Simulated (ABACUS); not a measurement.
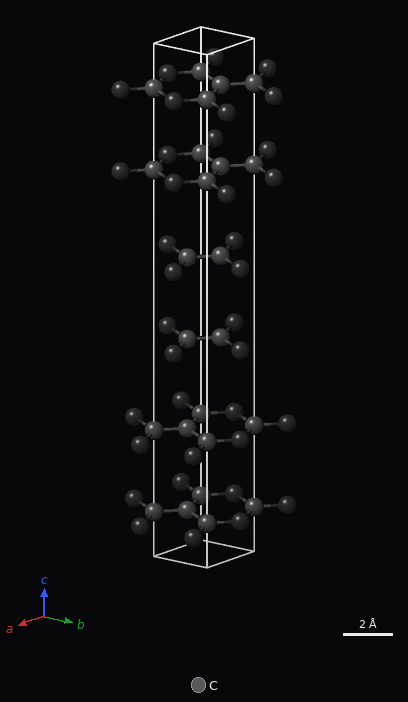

**Figure 1.** The structure as given in the input (ball-and-stick view of the cell 3 times as large as that of the calculation, set on its symmetry axes, seen at an oblique angle; neighbours outside the cell are drawn fainter).

# Single-point calculation at one volume of an equation of state, with input and output: C (part 1 of 2)

C (R-3m, 4 atoms in the cell), computed with Kohn-Sham DFT of a periodic cell, PBE, PseudoDojo NC SR 0.4.1 PBE standard, no spin polarisation (ABACUS 3.10.1).

The structure derives from a Materials Project entry. It belongs to a series of runs on one base structure; here: volume scaled by 0.94.

Input file
```
INPUT_PARAMETERS
suffix              C
calculation         scf
basis_type          lcao
pseudo_dir          ./
orbital_dir         ./
symmetry            1
dft_functional      pbe
ecutwfc             100
pseudo_rcut         10
nspin               1
nbands              12
ks_solver           genelpa
smearing_method     fd
smearing_sigma      0.00367493
scf_thr             1e-07
scf_nmax            100
mixing_type         broyden
mixing_beta         0.7
cal_force           1
cal_stress          1
out_mul             1
```

File STRU
```
ATOMIC_SPECIES
C 12.0110 C.upf

NUMERICAL_ORBITAL
C_confined-atom_6au_1s1p.orb

LATTICE_CONSTANT
1.8897261246

LATTICE_VECTORS
1.2080139297 0.6974471676 8.1135346977
-1.2080139297 0.6974471676 8.1135346977
0.0000000000 -1.3948943350 8.1135346977

ATOMIC_POSITIONS
Direct

C
0.0
4
0.0871730800 0.0871730800 0.0871730800 1 1 1
0.7538500600 0.7538500600 0.7538500600 1 1 1
0.2461499400 0.2461499400 0.2461499400 1 1 1
0.9128269200 0.9128269200 0.9128269200 1 1 1
```

File KPT
```
K_POINTS
0
Gamma
12 12 12 0 0 0
```

Run on 4 threads of AMD EPYC (Zen 3), 24 GiB of memory available, shared host.

Launched with:
```bash
OMP_NUM_THREADS=1 mpirun -np 4 abacus > log
```

What the program printed
```
ABACUS v3.10.1

               Atomic-orbital Based Ab-initio Computation at UStc

 ------------------------------------------------------------------------------------

 READING GENERAL INFORMATION
                           global_out_dir = OUT.C/
                           global_in_card = INPUT
                               pseudo_dir = ./
                              orbital_dir = ./
                                    DSIZE = 4
                                    GSIZE = 1

 READING UNITCELL INFORMATION
                                    ntype = 1
                  lattice constant (Bohr) = 1.88973
              lattice constant (Angstrom) = 1

 READING ATOM TYPE 1
                               atom label = C
                      L=0, number of zeta = 1
                      L=1, number of zeta = 1
             number of atom for this type = 4

                        TOTAL ATOM NUMBER = 4
DIRECT COORDINATES
    atom                   x                   y                   z     mag                  vx                  vy                  vz
taud_C1            0.0871730800        0.0871730800        0.0871730800  0.0000        0.0000000000        0.0000000000        0.0000000000
taud_C2            0.7538500600        0.7538500600        0.7538500600  0.0000        0.0000000000        0.0000000000        0.0000000000
taud_C3            0.2461499400        0.2461499400        0.2461499400  0.0000        0.0000000000        0.0000000000        0.0000000000
taud_C4            0.9128269200        0.9128269200        0.9128269200  0.0000        0.0000000000        0.0000000000        0.0000000000

                          Volume (Bohr^3) = 276.784
                             Volume (A^3) = 41.0151

 Lattice vectors: (Cartesian coordinate: in unit of a_0)
             +1.20801           +0.697447            +8.11353
             -1.20801           +0.697447            +8.11353
                   +0            -1.39489            +8.11353
 Reciprocal vectors: (Cartesian coordinate: in unit of 2 pi/a_0)
            +0.413903           +0.238967          +0.0410836
            -0.413903           +0.238967          +0.0410836
                   +0           -0.477933          +0.0410836
 The esolver type has been set to : ksdft_lcao

                PAO radial cut off (Bohr) = 10

 Read in pseudopotential file is C.upf
                     pseudopotential type = NC
          exchange-correlation functional = PBE
                 nonlocal core correction = 1
                        valence electrons = 4
                                     lmax = 1
                           number of zeta = 2
                     number of projectors = 4
                           L of projector = 0
                           L of projector = 0
                           L of projector = 1
                           L of projector = 1
     initial pseudo atomic orbital number = 16

 SETUP THE ELECTRONS NUMBER
             electron number of element C = 4
       total electron number of element C = 16
            AUTOSET number of electrons:  = 16
                           occupied bands = 8
                                   NLOCAL = 16
                                   NBANDS = 12
                                   NBANDS = 12
                                   NLOCAL = 16

 SETUP THE PLANE WAVE BASIS
 energy cutoff for charge/potential (unit:Ry) = 400
            fft grid for charge/potential = [ 100, 100, 100 ]
                        fft grid division = [ 5, 5, 5 ]
        big fft grid for charge/potential = [ 20, 20, 20 ]
                                     nbxx = 2000
                                     nrxx = 250000

 SETUP PLANE WAVES FOR CHARGE/POTENTIAL
                    number of plane waves = 37537
                         number of sticks = 2239

 PARALLEL PW FOR CHARGE/POTENTIAL
     PROC   COLUMNS(POT)             PW
        1            560           9385
        2            559           9384
        3            559           9384
        4            561           9384
 --------------- sum -------------------
        4           2239          37537
                            number of |g| = 2769
                                  max |g| = 36.1804
                                  min |g| = 0

----------- Double Check Mixing Parameters Begin ------------
mixing_type: broyden
mixing_beta: 0.7
mixing_gg0: 1
mixing_gg0_min: 0.1
mixing_ndim: 8
----------- Double Check Mixing Parameters End ------------

 LATTICE VECTORS: (CARTESIAN COORDINATE: IN UNIT OF A0)
             +1.20801           +0.697447            +8.11353
             -1.20801           +0.697447            +8.11353
                   +0            -1.39489            +8.11353
                       right hand lattice = 1
                                   NORM_A = 8.23257
                                   NORM_B = 8.23257
                                   NORM_C = 8.23257
                           ALPHA (DEGREE) = 16.8756
                           BETA  (DEGREE) = 16.8756
                           GAMMA (DEGREE) = 16.8756

 The lattice vectors have been changed (STRU_SIMPLE.cif)

(for optimal symmetric configuration:)
                             BRAVAIS TYPE = 7
                     BRAVAIS LATTICE NAME = 07. Rhombohedral (Trigonal) cell
                                    ibrav = 7
                                    IBRAV = 7
                                  BRAVAIS = TRIGONAL (RHOMBOEDRIC) CELL
                       LATTICE CONSTANT A = 8.23257
                               COS(ALPHA) = 0.956937
Original cell was already a primitive cell.
                        ROTATION MATRICES = 12
              PURE POINT GROUP OPERATIONS = 12
                   SPACE GROUP OPERATIONS = 12
                                       C2 = 3
                                       C3 = 2
                                       C4 = 0
                                       C6 = 0
                                       S1 = 3
                                       S3 = 0
                                       S4 = 0
                                       S6 = 2
                              POINT GROUP = D_3d
                                       C2 = 3
                                       C3 = 2
                                       C4 = 0
                                       C6 = 0
                                       S1 = 3
                                       S3 = 0
                                       S4 = 0
                                       S6 = 2
               POINT GROUP IN SPACE GROUP = D_3d

 SETUP K-POINTS
                                    nspin = 1
                   Input type of k points = Monkhorst-Pack(Gamma)
                                   nkstot = 1728
                       right hand lattice = 1
(for reciprocal lattice: )
                             BRAVAIS TYPE = 7
                     BRAVAIS LATTICE NAME = 07. Rhombohedral (Trigonal) cell
                                    ibrav = 7
                       right hand lattice = 1
(for k-lattice: )
                             BRAVAIS TYPE = 7
                     BRAVAIS LATTICE NAME = 07. Rhombohedral (Trigonal) cell
                                    ibrav = 7
                       right hand lattice = 1
                        ROTATION MATRICES = 12
                               nkstot_ibz = 189
K-POINTS REDUCTION ACCORDING TO SYMMETRY
     IBZ    DIRECT_X    DIRECT_Y    DIRECT_Z  WEIGHT  ibz2bz
       1  0.00000000  0.00000000  0.00000000  0.0006       0
       2  0.08333333  0.00000000  0.00000000  0.0035       1
       3  0.16666667  0.00000000  0.00000000  0.0035       2
       4  0.25000000  0.00000000  0.00000000  0.0035       3
       5  0.33333333  0.00000000  0.00000000  0.0035       4
       6  0.41666667  0.00000000  0.00000000  0.0035       5
       7  0.50000000  0.00000000  0.00000000  0.0017       6
       8  0.08333333  0.08333333  0.00000000  0.0035      13
       9  0.16666667  0.08333333  0.00000000  0.0069      14
      10  0.25000000  0.08333333  0.00000000  0.0069      15
      11  0.33333333  0.08333333  0.00000000  0.0069      16
      12  0.41666667  0.08333333  0.00000000  0.0069      17
      13  0.50000000  0.08333333  0.00000000  0.0069      18
      14 -0.08333333  0.41666667  0.00000000  0.0069      19
      15 -0.08333333  0.33333333  0.00000000  0.0069      20
      16 -0.08333333  0.25000000  0.00000000  0.0069      21
      17 -0.08333333  0.16666667  0.00000000  0.0069      22
      18 -0.08333333  0.08333333  0.00000000  0.0035      23
      19  0.16666667  0.16666667  0.00000000  0.0035      26
      20  0.25000000  0.16666667  0.00000000  0.0069      27
      21  0.33333333  0.16666667  0.00000000  0.0069      28
      22  0.41666667  0.16666667  0.00000000  0.0069      29
      23  0.50000000  0.16666667  0.00000000  0.0069      30
      24 -0.16666667  0.41666667  0.00000000  0.0069      31
      25 -0.16666667  0.33333333  0.00000000  0.0069      32
      26 -0.16666667  0.25000000  0.00000000  0.0069      33
      27 -0.16666667  0.16666667  0.00000000  0.0035      34
      28  0.25000000  0.25000000  0.00000000  0.0035      39
      29  0.33333333  0.25000000  0.00000000  0.0069      40
      30  0.41666667  0.25000000  0.00000000  0.0069      41
[... 159 further k points ...]

                               nkstot now = 189
[... K-POINTS DIRECT COORDINATES: 189 rows ...]

           k-point number in this process = 189
       minimum distributed K point number = 189
[... stars of the k points ...]

[... K-POINTS CARTESIAN COORDINATES: 189 rows ...]

[... K-POINTS DIRECT COORDINATES: 189 rows ...]

 SETUP PLANE WAVES FOR WAVE FUNCTIONS
     energy cutoff for wavefunc (unit:Ry) = 100
              fft grid for wave functions = [ 100, 100, 100 ]
                    number of plane waves = 6937
                         number of sticks = 735

 PARALLEL PW FOR WAVE FUNCTIONS
     PROC   COLUMNS(POT)             PW
        1            184           1735
        2            183           1734
        3            184           1734
        4            184           1734
 --------------- sum -------------------
        4            735           6937

 SET NONLOCAL PSEUDOPOTENTIAL PROJECTORS
 max number of nonlocal projetors among all species is 4

 -------------------------------------------
 SELF-CONSISTENT
 -------------------------------------------

 SETUP SEARCHING RADIUS FOR PROGRAM TO SEARCH ADJACENT ATOMS
                  longest orb rcut (Bohr) = 6
   longest nonlocal projector rcut (Bohr) = 1.3
                     search radius (Bohr) = 14.6
              searching radius is (Bohr)) = 14.6
         searching radius unit is (Bohr)) = 1.89
                         PeriodicBoundary = 1
                        Radius(unit:lat0) = 7.73
                                   glayer = [ 5, 5, 5 ]
                             glayer_minus = [ 4, 4, 4 ]

Find the coordinate range of the input atom(unit:lat0).
                                  min_tau = [ -9.66, -11.2, -95.2 ]
                                  max_tau = [ 9.66, 11.2, 120 ]
                                BoxNumber = [ 9, 9, 9 ]

 SETUP EXTENDED REAL SPACE GRID FOR GRID INTEGRATION
                          real space grid = [ 100, 100, 100 ]
                 big cell numbers in grid = [ 20, 20, 20 ]
             meshcell numbers in big cell = [ 5, 5, 5 ]
                        extended fft grid = [ 31, 31, 31 ]
                dimension of extened grid = [ 83, 83, 83 ]
                            UnitCellTotal = 125
              Atom number in sub-FFT-grid = 4
    Local orbitals number in sub-FFT-grid = 16
                                ParaV.nnr = 2008
                                 init_chg = atomic

 LCAO ALGORITHM --------------- ION=   1  ELEC=   1--------------------------------

 Density error is 0.0618763620252
----------------------------------------------------------
     Energy           Rydberg                 eV
----------------------------------------------------------
 E_KohnSham     -47.6602821069       -648.4514049415
 E_Harris       -47.3735730423       -644.5505279948
 E_Fermi        0.2728382234         3.7121544705
----------------------------------------------------------

 LCAO ALGORITHM --------------- ION=   1  ELEC=   2--------------------------------

 Density error is 0.0205176673214
----------------------------------------------------------
     Energy           Rydberg                 eV
----------------------------------------------------------
 E_KohnSham     -47.6601912468       -648.4501687257
 E_Harris       -47.5333083994       -646.7238390235
 E_Fermi        0.2841613688         3.8662137676
----------------------------------------------------------

 LCAO ALGORITHM --------------- ION=   1  ELEC=   3--------------------------------

 Density error is 0.000920296425104
```
